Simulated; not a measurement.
# The vacancy V_O in Li2O (Fm-3m) at charge +1

Wanted: the geometry of V_O at charge +1 in Li2O (Fm-3m), and the states that it brings. We take a cell of 48 host atoms with 1 O taken out.

Main program and level: unnamed code; plane-wave PAW DFT, PBE; relaxation of all atoms of a supercell at fixed charge in a uniform background; PAW set soft_1.

## Step 1: Set-up

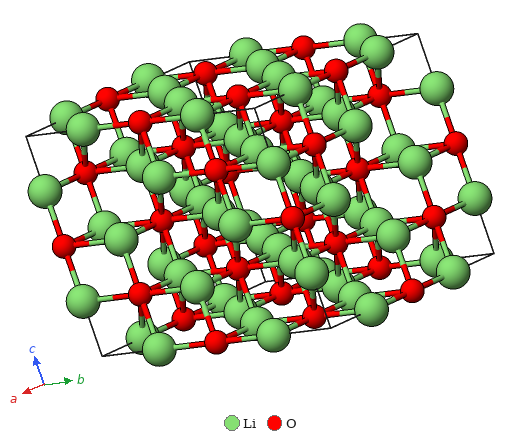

The cell as given, from a free direction (lithium green, oxygen red). Some periodic images of atoms are drawn too.

The cell holds 47 atoms: 32 Li and 15 O. Cell: a = 8.012 Å, b = 8.012 Å, c = 8.012 Å, α = 109.5°, β = 109.5°, γ = 109.5°. It derives from Li2O (space group Fm-3m). Nearest the centre at fractional (0.500, 0.250, 0.250): Li25 at 2.00 Å, Li31 at 2.00 Å, Li22 at 2.00 Å, Li26 at 2.00 Å, Li5 at 2.00 Å, Li14 at 2.00 Å, Li11 at 2.00 Å, Li10 at 2.00 Å. The cell carries charge +1.

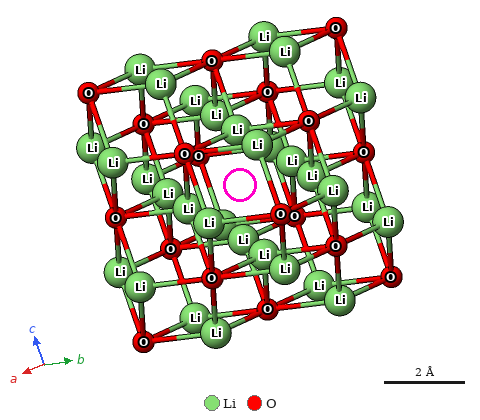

The atoms within 5 Å of the centre. A ring marks the centre wherever it is empty.

Screening for the image-charge correction: ε∞ = 2.94, ε0 = 7.44, from a response run on this crystal (DFPT, PBEsol) at that run's own cell.

The cell's shortest repeat is 8.0 Å.

The run is spin-polarised, with the moment locked to 1 μB.

## Step 2: Relaxation, PBE

Random displacements of about 0.05 Å break the site symmetry at the start, so that the relaxation can reach a distorted minimum if there is one. Forces are taken at the zone centre alone. The cell holds 1 electron fewer than the neutral one, with a uniform background that keeps it neutral on the whole. The electron count is odd, so at least one spin is unpaired; this run locks the moment at 1 μB.

qp1_M1.relax/input.yaml reads:

```yaml
crystal:
  lattice:
    - [-4.62568271, 4.62568271, 4.62568271]
    - [4.62568271, -4.62568271, 4.62568271]
    - [4.62568271, 4.62568271, -4.62568271]
  atoms:
    - { symbol: Li, position: [0.0, 0.0, 0.25] }
    - { symbol: Li, position: [0.0, 0.25, 0.0] }
    - { symbol: Li, position: [0.0, 0.5, 0.75] }
    - { symbol: Li, position: [0.0, 0.75, 0.5] }
    - { symbol: Li, position: [0.25, 0.0, 0.0] }
    - { symbol: Li, position: [0.25, 0.25, 0.75] }
    - { symbol: Li, position: [0.25, 0.5, 0.5] }
    - { symbol: Li, position: [0.25, 0.75, 0.25] }
    - { symbol: Li, position: [0.5, 0.0, 0.75] }
    - { symbol: Li, position: [0.5, 0.25, 0.5] }
    - { symbol: Li, position: [0.5, 0.5, 0.25] }
    - { symbol: Li, position: [0.5, 0.75, 0.0] }
    - { symbol: Li, position: [0.75, 0.0, 0.5] }
    - { symbol: Li, position: [0.75, 0.25, 0.25] }
    - { symbol: Li, position: [0.75, 0.5, 0.0] }
    - { symbol: Li, position: [0.75, 0.75, 0.75] }
    - { symbol: Li, position: [0.0, 0.0, 0.75] }
    - { symbol: Li, position: [0.0, 0.25, 0.5] }
    - { symbol: Li, position: [0.0, 0.5, 0.25] }
    - { symbol: Li, position: [0.0, 0.75, 0.0] }
    - { symbol: Li, position: [0.25, 0.0, 0.5] }
    - { symbol: Li, position: [0.25, 0.25, 0.25] }
    - { symbol: Li, position: [0.25, 0.5, 0.0] }
    - { symbol: Li, position: [0.25, 0.75, 0.75] }
    - { symbol: Li, position: [0.5, 0.0, 0.25] }
    - { symbol: Li, position: [0.5, 0.25, 0.0] }
    - { symbol: Li, position: [0.5, 0.5, 0.75] }
    - { symbol: Li, position: [0.5, 0.75, 0.5] }
    - { symbol: Li, position: [0.75, 0.0, 0.0] }
    - { symbol: Li, position: [0.75, 0.25, 0.75] }
    - { symbol: Li, position: [0.75, 0.5, 0.5] }
    - { symbol: Li, position: [0.75, 0.75, 0.25] }
    - { symbol: O, position: [0.0, 0.0, 0.0] }
    - { symbol: O, position: [0.0, 0.25, 0.75] }
    - { symbol: O, position: [0.0, 0.5, 0.5] }
    - { symbol: O, position: [0.0, 0.75, 0.25] }
    - { symbol: O, position: [0.25, 0.0, 0.75] }
    - { symbol: O, position: [0.25, 0.25, 0.5] }
    - { symbol: O, position: [0.25, 0.5, 0.25] }
    - { symbol: O, position: [0.25, 0.75, 0.0] }
    - { symbol: O, position: [0.5, 0.0, 0.5] }
    - { symbol: O, position: [0.5, 0.25, 0.25] }
    - { symbol: O, position: [0.5, 0.5, 0.0] }
    - { symbol: O, position: [0.5, 0.75, 0.75] }
    - { symbol: O, position: [0.75, 0.0, 0.25] }
    - { symbol: O, position: [0.75, 0.25, 0.0] }
    - { symbol: O, position: [0.75, 0.5, 0.75] }
    - { symbol: O, position: [0.75, 0.75, 0.5] }
  supercell: [1, 1, 1]
  defects: [{ vacancy: 41 }]
total_charge: 1
basis:
  ecutwfc: 420
  xc_grid: 2
hamiltonian:
  xc: pbe
  pseudopotentials: { kind: paw, paw: { folder: soft_1 } }
kpoints:
  mp_grid: { grid: [1, 1, 1] }
magnetization:
  spin_polarized: true
  initial_magnetization: 1
  spin_locking: { lock_magnetization: hard }
scf:
  occupations: { method: fixed }
  max_iter: 100
output:
  forces: true
  charged_corrections:
    epsilon: 2.94
    static_epsilon: 7.44
    defect_position: [0.5, 0.25, 0.25]
relax:
  f_tol: 0.02
  max_steps: 60
  random_displacement: { amplitude: 0.05, seed: 652 }
checkpoint:
  write: "../qp1_M1.relax.run"
  compress: false
  write_wavefunctions: true
  write_every: 100000
```

On the command line:

```console
dft run input.yaml --threads 4 --pin off --max-ram 17899MiB --backend cpu --events-out ev --progress --plain --runs-dir out
```

Numbers of over 12 decimals in the logs are rounded to 6 here.

What it wrote:

```text
[... repeated set-up lines and file paths are left out, and long positions are rounded to six places ...]
Engine: dft, aarch64-unknown-linux-gnu
Pseudopotentials: kind: paw
Pseudopotential: Li, paw, valence charge 3, recommended cutoff 420 eV (normal), soft_1/Li.paw
Pseudopotential: O, paw, valence charge 6, recommended cutoff 420 eV (normal), soft_1/O.paw
Functional definition: PBE
  parameter kappa = 0.804
  parameter beta = 0.066725
  exchange = pbe_x(kappa = kappa, mu = beta*pi^2/3)
  correlation = pbe_c(beta = beta)
Crystal: 47 atoms, lattice volume = 395.902 Å³
Basis set: ecut = 420 eV, 7803 PW (Γ), exchange–correlation on 108×108×108 points (8 copies of the dense FFT grid, shifted against one another)
Bands: 140, of which v1, the nominal top of the filled ones, is band 93 counted from 1 (92 counted from 0)
Symmetry: 1 space group operations
k-points: 1
Non-local potential: Li, projectors of the file, l = 0: 3, l = 1: 2, l = 2: 1
Non-local potential: O, projectors of the file, l = 0: 2, l = 1: 2, l = 2: 1
PAW form: soft (Blöchl's): semilocal exchange-correlation on the pseudo side does not see the compensation charge
PAW one-centre angular grid: Li, 110 points (default); XC on 96 Gauss nodes
PAW one-centre angular grid: O, 110 points (default); XC on 64 Gauss nodes
Initial density: superposition of atomic densities (chi_scale 0.1, normalization cell, long waves kept (reshape's long-wave potential 0.34 eV rms))
Starting moments: Σ|m| = 1 μB on 47 of 47 sites
Initial wavefunctions: pseudopotential atomic-orbital guess
Functional: x = pbe(κ = 0.804, μ = 0.219515), c = pbe(β = 0.066725)
SCF iter   1: F=—  HF=-15110.137965 eV  |F-HF|=—  |Δ(HF+E_count)|=         —  Δρ=2.84e-2 (↑2.34e-2 ↓2.84e-2)  dr2=7.80e0  dr2_m=8.51e-2  M=1.000 μB ∫|m|=1.010 μB  β_m=0.30  ethr=3.10e-3  ⟨swp⟩=4.0  Hψ=876  notcnv=0  defer=88
preconditioner: auto → Resta (q_TF=auto, 2.403 Å⁻¹)  ε∞=2.9  [insulator: Δε(μ)=1.413 eV  Ē_g=15.048 eV  n_scr=86 (ndim 8)  ℏωp=20.5 eV  f_vac=0.000  ε∞_Penn≈2.9]
spin=Collinear: Resta preconditioning applied to the charge; magnetization (m = ρ↑ − ρ↓) channel mixes plain (no charge-response kernel on spin).
SCF iter   2: F=—  HF=-15109.365716 eV  |F-HF|=—  |Δ(HF+E_count)|=   7.72e-1  Δρ=2.12e-2 (↑1.78e-2 ↓2.12e-2)  dr2=4.49e0  dr2_m=4.64e-2  M=1.000 μB ∫|m|=1.013 μB  β_m=0.65  ethr=3.10e-3  ⟨swp⟩=1.5  Hψ=300  notcnv=0  defer=90
SCF iter   3: F=—  HF=-15110.286014 eV  |F-HF|=—  |Δ(HF+E_count)|=   9.20e-1  Δρ=2.70e-3 (↑2.70e-3 ↓2.68e-3)  dr2=8.99e-2  dr2_m=2.02e-4  M=1.000 μB ∫|m|=1.033 μB  β_m=0.70  ethr=2.43e-3  ⟨swp⟩=2.0  Hψ=306  notcnv=0  defer=83
SCF iter   4: F=—  HF=-15110.320341 eV  |F-HF|=—  |Δ(HF+E_count)|=   3.43e-2  Δρ=1.62e-3 (↑1.55e-3 ↓1.62e-3)  dr2=3.37e-2  dr2_m=5.73e-5  M=1.000 μB ∫|m|=1.032 μB  β_m=0.66  ethr=4.86e-5  ⟨swp⟩=2.5  Hψ=373  notcnv=0  defer=91
SCF iter   5: F=—  HF=-15110.326471 eV  |F-HF|=—  |Δ(HF+E_count)|=   6.13e-3  Δρ=4.72e-4 (↑4.27e-4 ↓4.72e-4)  dr2=1.78e-3  dr2_m=1.38e-5  M=1.000 μB ∫|m|=1.032 μB  β_m=0.79  ethr=1.82e-5  ⟨swp⟩=2.5  Hψ=320  notcnv=0  defer=91
SCF iter   6: F=—  HF=-15110.329612 eV  |F-HF|=—  |Δ(HF+E_count)|=   3.14e-3  Δρ=1.11e-4 (↑1.11e-4 ↓1.09e-4)  dr2=1.55e-4  dr2_m=1.34e-7  M=1.000 μB ∫|m|=1.031 μB  β_m=0.82  ethr=9.64e-7  ⟨swp⟩=2.0  Hψ=350  notcnv=0  defer=91
SCF iter   7: F=—  HF=-15110.329757 eV  |F-HF|=—  |Δ(HF+E_count)|=   1.44e-4  Δρ=8.46e-5 (↑8.27e-5 ↓8.46e-5)  dr2=7.75e-5  dr2_m=4.48e-8  M=1.000 μB ∫|m|=1.031 μB  β_m=0.70  ethr=8.37e-8  ⟨swp⟩=2.0  Hψ=320  notcnv=0  defer=91
SCF iter   8: F=-15110.329753 eV  HF=-15110.329755 eV  |F-HF|=1.31e-6  |Δ(HF+E_count)|=   1.79e-6  Δρ=2.55e-5 (↑2.41e-5 ↓2.55e-5)  dr2=6.25e-6  dr2_m=8.87e-9  M=1.000 μB ∫|m|=1.031 μB  ethr=5.41e-9  ⟨swp⟩=2.0  Hψ=714  notcnv=0
SCF 1 converged in 8 iterations: F = -15110.329753 eV  dr2 = 6.25e-6
  greatest PAW one-centre occupation: 1.000 electrons in one spin orbital (limit 2), on the Li atom at site 16 (counted from 0), in its partial waves of l = 0
relax step   1: F+E_penalty+E_count = -15110.32975346 eV  Δ(F+E_penalty+E_count) = +0.000e0 eV  max|allowed force component| = 1.002e0 eV/Å  Δτ_max = 0.0000 Å  (8 SCF iters, dr2 threshold 1.00e-5 eV, accepted)
[...]
relax step   2: F+E_penalty+E_count = -15111.26328101 eV  Δ(F+E_penalty+E_count) = -9.335e-1 eV  max|allowed force component| = 4.472e-1 eV/Å  Δτ_max = 0.1244 Å  (7 SCF iters, dr2 threshold 6.27e-5 eV, accepted)
relax step   3: F+E_penalty+E_count = -15111.51317619 eV  Δ(F+E_penalty+E_count) = -2.499e-1 eV  max|allowed force component| = 1.321e-2 eV/Å  Δτ_max = 0.0945 Å  (7 SCF iters, dr2 threshold 1.25e-5 eV, accepted)
[...]
relax step   4: F+E_penalty+E_count = -15111.51317637 eV  Δ(F+E_penalty+E_count) = -1.818e-7 eV  max|allowed force component| = 1.325e-2 eV/Å  Δτ_max = 0.0000 Å  (4 SCF iters, accepted)
NSCF: frozen V_eff on 1 k-points
the band table was solved once a step of the walk had ended and its energy, with any forces and stress, was formed, with the checks that follow a solve (1475 applications of the Hamiltonian). They found nothing against the state; [...]
SCF converged after 4 iterations
Magnetization: 1.0000 μB (93.0000 up, 92.0000 down)
Absolute magnetization: 1.0275 μB (∫|ρ↑−ρ↓|, with the PAW one-centre terms)
Spin contamination: 0.0021 ħ² per cell (⟨S²⟩ above its minimum at these occupations)
Per-site moments (μB) at R_I (Å): [(0.000540416, 0.817468), (0.000535892, 0.817230), (0.000541404, 0.818123), [... 44 left out ...]
Free energy (F): -15111.513176 eV
Harris-Foulkes:  -15111.513176 eV  (|F-HF|=1.96e-10)
Internal energy: -15111.513176 eV  (E = F + TS)
E sigma→0 (E₀):  -15111.513176 eV
Fermi energy:    4.301836 (↑ 4.301836, ↓ 2.643566) eV
--- Per-component energies (eV) ---
  E_band       = -2800.897152
  E_kinetic    = 3102.573532
  E_local      = -9488.784944  (includes V_loc(G=0)·N_el)
  E_nonlocal   = 167.490218
  E_hartree    = 3202.269064
  E_xc         = -1386.269220
  E_vxc        = -1774.214059  (∫ρ·V_xc dr)
  E_paw        = -3213.995338  (= ΣΔE_a)
  E_vpaw       = -1212.520870  (= ΣTr[D̂ρ^β])
  E_aug_tail   = 0.020901  (compensation charges beyond the density's cutoff)
  E_ewald      = -7494.817390
  E_smearing   = -0.000000  (= −TS)
  E_closure    = 0.000000  (closes the sum)
  E_deformation_potential = 16.964340  (in the stress; not in F)
  Σ components = -15111.513176   (vs F -15111.513176, Δ=0.00e0)
--- Forces (eV/Å), atoms counted from 1 ---
  atom   1  Li    -0.00094318     0.00441682     0.00452759
  atom   2  Li    -0.00120075    -0.00057860    -0.00147829
  [... 2 atoms left out ...]
  atom   5  Li     0.00985817     0.00969806     0.01324886
  [... 4 atoms left out ...]
  atom  10  Li    -0.01297448    -0.01073273     0.01142987
  atom  11  Li    -0.01096119     0.00971601    -0.00488445
  [... 2 atoms left out ...]
  atom  14  Li     0.01255548    -0.00971651    -0.01148425
  [... 7 atoms left out ...]
  atom  22  Li    -0.00737645     0.00774615     0.01247289
  [... 2 atoms left out ...]
  atom  25  Li     0.00714410    -0.00558431     0.00828357
  atom  26  Li     0.01019160     0.00844567    -0.00733822
  [... 4 atoms left out ...]
  atom  31  Li    -0.00454907    -0.00993742    -0.00967226
  [... 9 atoms left out ...]
  atom  41  O      0.00054492     0.00318238    -0.00293035
  [... 2 atoms left out ...]
  atom  44  O     -0.00251600     0.00347516     0.00388918
  [... 3 atoms left out ...]
  max |Σ_I F_I| component: 7.97e-6 eV/Å
--- Charged-cell corrections in eV (Makov–Payne, q = +1.000 e, ε = 7.440) ---
  F (periodic)     = -15111.513176  (uncorrected; the corrections below are reported, never added to it)
  E_corr1          = +0.380674  (monopole, q²α_M/2εL)
  F Makov-Payne    = -15111.132503  (F + E_corr1; no measured alignment; for a localised charge, not one spread in a band: unchecked)
  no potential alignment in this run, which stands beside a crystal: run the host's input off dft write-host-input, and read the two finished runs by dft place-levels (neither reads a slab, a wire or a sheet, whose cell leaves a vacuum)
--- Band table (eV) ---
  k-point 0 ↑: bands = ["-40.3346", "-40.2907", "-40.2904", "-40.2896", [... 132 left out ...] "16.0716", "16.0739", "16.1110", "16.1111"]
  k-point 0 ↓: bands = ["-40.3113", "-40.2641", "-40.2639", "-40.2631", [... 132 left out ...] "16.0944", "16.0965", "16.1288", "16.1290"]
--- Relaxed structure (4 steps of the walk, 4 accepted, 0 SCFs on fresh bases) ---
  F+E_penalty+E_count = -15111.51317637 eV   max|allowed force component| = 1.325e-2 eV/Å
  atoms:
    - { symbol: Li, position: [-0.002043, -0.004041, 0.250188] }
    - { symbol: Li, position: [-0.001095, 0.249702, -0.002566] }
    [... 2 atoms left out ...]
    - { symbol: Li, position: [0.227086, -0.023410, -0.022382] }
    [... 4 atoms left out ...]
    - { symbol: Li, position: [0.500062, 0.249574, 0.523617] }
    - { symbol: Li, position: [0.499821, 0.521786, 0.250447] }
    [... 2 atoms left out ...]
    - { symbol: Li, position: [0.773150, 0.249332, 0.250327] }
    [... 7 atoms left out ...]
    - { symbol: Li, position: [0.227417, 0.249181, 0.250587] }
    [... 2 atoms left out ...]
    - { symbol: Li, position: [0.500007, -0.022623, 0.250491] }
    - { symbol: Li, position: [0.500091, 0.249286, -0.021969] }
    [... 4 atoms left out ...]
    - { symbol: Li, position: [0.772467, 0.521527, 0.522649] }
    [... 9 atoms left out ...]
    - { symbol: O, position: [0.500005, -7.537871451116285e-5, 0.499939] }
    [... 2 atoms left out ...]
    - { symbol: O, position: [0.749528, -0.000193, 0.250423] }
    [... 3 atoms left out ...]
```

It took 9.9 s on 4 threads of Arm Neoverse V2, shared host; peak memory 0.63 GiB.

The steps of the relaxation:

| step | energy less that of the first step (eV) | largest force component (eV/Å) |
| --- | --- | --- |
| 1 | 0.0000 | 1.0015 |
| 2 | -0.9335 | 0.4472 |
| 3 | -1.1834 | 0.0132 |
| 4 | -1.1834 | 0.0132 |

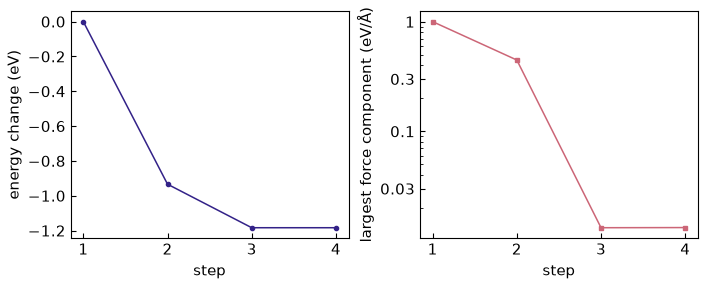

Energy and largest force along the relaxation.

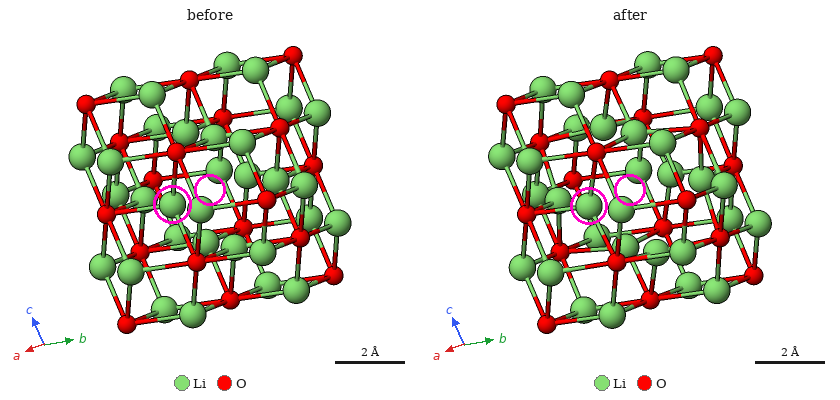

Before and after: the atoms that start within 5 Å of the centre. Li14, which moves most, is ringed if it is among them. A ring with no atom in it marks the empty centre.

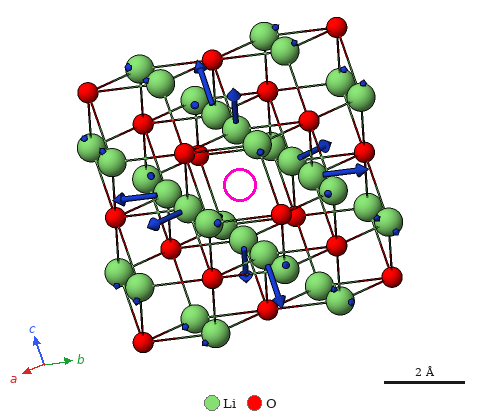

Displacements in the relaxation from the typed sites near the centre, exaggerated, the mean shift taken out; the longest in the cell stands for 0.19 Å. A ring marks the centre wherever it is empty.

The atoms that moved most (Å, from the sites as typed, ahead of the random displacement, the mean shift of all atoms taken out):

| atom | dx | dy | dz | length |
| --- | --- | --- | --- | --- |
| Li14 | -0.108 | 0.107 | 0.107 | 0.186 |
| Li10 | 0.108 | 0.106 | -0.106 | 0.185 |
| Li5 | -0.105 | -0.106 | -0.106 | 0.183 |
| Li22 | 0.104 | -0.103 | -0.106 | 0.181 |
| Li11 | 0.104 | -0.105 | 0.102 | 0.180 |
| Li26 | -0.105 | -0.103 | 0.103 | 0.179 |
| Li31 | 0.101 | 0.104 | 0.103 | 0.178 |
| Li25 | -0.102 | 0.102 | -0.102 | 0.177 |

The largest force component ends at 0.0132 eV/Å, within the tolerance of 0.02 eV/Å. The energy fell by 1.18 eV, counted from the randomly displaced start.

The atoms nearest to the centre after the run:

| atom | distance (Å) |
| --- | --- |
| Li11 | 2.177 |
| Li26 | 2.177 |
| Li31 | 2.181 |
| Li22 | 2.183 |
| Li25 | 2.186 |
| Li5 | 2.186 |
| Li14 | 2.189 |
| Li10 | 2.193 |

## Step 3: A series in grids and precision

qp1_M1.x1r4auto/input.yaml reads:

```yaml
crystal:
  checkpoint: "../qp1_M1.relax.run"
  host: checkpoint
total_charge: 1
basis:
  ecutwfc: 420
  xc_grid: 1
  ecutrho_ratio: 4
  precision: auto
hamiltonian:
  xc: pbe
  pseudopotentials: { kind: paw, paw: { folder: soft_1 } }
kpoints:
  mp_grid: { grid: [1, 1, 1] }
magnetization:
  spin_polarized: true
  initial_magnetization: 1
  spin_locking: { lock_magnetization: hard }
scf:
  occupations: { method: fermi_dirac, width: 0.01 }
  max_iter: 100
output:
  forces: true
  charged_corrections:
    epsilon: 2.94
    static_epsilon: 7.44
    defect_position: [0.5, 0.25, 0.25]
  eigenvalues: true
checkpoint:
  write: "../qp1_M1.x1r4auto.run"
  compress: false
  write_wavefunctions: false
  write_every: 100000
```

Single points on the same structure, on Arm Neoverse V2, shared host:

| setting | threads | energy less the last (eV) | largest force (eV/Å) | SCF cycles | time | peak memory (GiB) |
| --- | --- | --- | --- | --- | --- | --- |
| xc_grid 1 ecutrho_ratio 4 precision auto | 4 | -0.0010 | 0.013 | 10 | 3.7 s | 0.58 |
| xc_grid 2 ecutrho_ratio 4 precision auto | 4 | -0.0011 | 0.013 | 10 | 4.2 s | 0.62 |
| xc_grid 3 ecutrho_ratio 4 precision auto | 4 | -0.0013 | 0.013 | 10 | 5.7 s | 0.70 |
| xc_grid 2 ecutrho_ratio 6 precision auto | 4 | -0.0012 | 0.013 | 10 | 5 s | 0.80 |
| xc_grid 2 ecutrho_ratio 9 precision auto | 4 | -0.0012 | 0.013 | 10 | 6.4 s | 1.0 |
| xc_grid 2 ecutrho_ratio 4 precision f64 | 4 | -0.0011 | 0.013 | 10 | 5.5 s | 0.56 |
| xc_grid 1 ecutrho_ratio 3 precision auto | 4 | 0.0000 | 0.013 | 10 | 3.9 s | 0.54 |

## Step 4: What came out

| Quantity | Value |
| --- | --- |
| charge | +1 |
| total moment | 1.00 μB, locked in the input |
| energy gained in the first finished relaxation of this state as set up | 1.18 eV, from the randomly displaced start |
| largest displacement from the ideal sites | 0.19 Å |
| atoms nearest to the centre | Li 2.18, Li 2.18, Li 2.18, Li 2.18, Li 2.19, Li 2.19, Li 2.19, Li 2.19 Å |

In words: At charge +1 the cell relaxes by 1.18 eV from its start (a figure that depends in part on that start) in its first finished relaxation; after the last one (PBE) atoms stand up to 0.19 Å from the ideal sites. The energy fell by 1.183 eV from the randomly displaced start; against the sites as typed, Li14 ends farthest off, by 0.19 Å, once the mean shift is taken out. The character of the states at the filling edge was not obtained, because no run with that analysis finished for this charge. Keep in mind: sampling at the zone centre alone can move energies of charged and open-shell states by tenths of an eV or more in cells of this size; the images are only 8.0 Å apart; PBE makes the gap too small and tends to spread out bound carriers.

[Logs are printed without paths, hosts, clocks, repeated set-up lines and the standing remarks that a program may print on its own settings, such as how far it seeks lower states.]

[Hosts, paths, dates, database ids (printed as entryN), source tags and the programs' standing remarks are cut or masked in the printed files.]

[A defect's name tells the site on which it was built; relaxed atoms can leave that site.]

[For some hosts the program warned that the k-mesh of the response run may be too coarse for force constants and the static dielectric constant; such warnings are not shown here.]
